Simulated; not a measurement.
# Phonons of Si with LDA and PBE

Si, cubic, space group Fd3̄m (No. 227). Each set was computed at the lattice constants that its functional gives at zero pressure. Both runs share their settings: phonons by linear response on a 4 × 4 × 4 mesh of wavevectors (a plane-wave cutoff of 420 eV and 12 × 12 × 12 k-points).

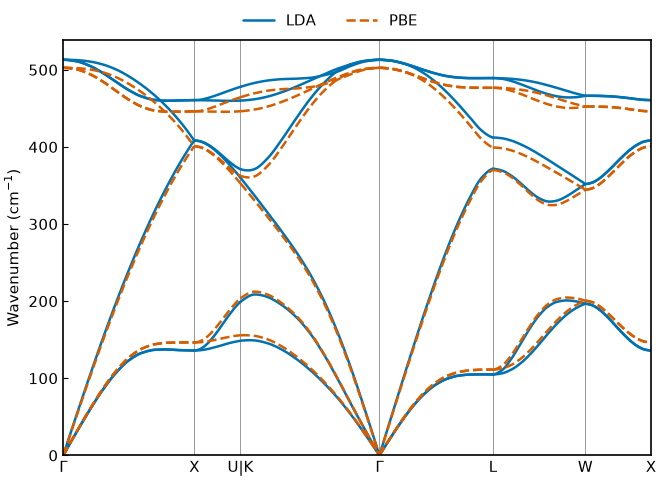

| functional | lattice constants | highest frequency on the path |
| --- | --- | --- |
| LDA | a = 5.402 Å | 513 cm⁻¹ |
| PBE | a = 5.470 Å | 503 cm⁻¹ |

The larger the cell, the lower the top of the spectrum: from LDA to PBE the volume grows by 3.8 % and the highest frequency falls by 2.0 %. At X the lowest branch lies at 136 cm⁻¹ (LDA) and 146 cm⁻¹ (PBE).

The crystal structure behind this run, an ordinary form of Si, was measured under non-ambient conditions.

Wall times of the underlying runs (DFPT phonons, Si, 2 atoms, k-mesh 12×12×12, cutoff 420 eV, q-mesh 4×4×4), on shared hosts:

| level | hardware | wall time |
| --- | --- | --- |
| LDA | 4 threads of Arm Neoverse N1 | 1.7 min |
| PBE | 4 threads of Arm Neoverse V1 | 51 s |
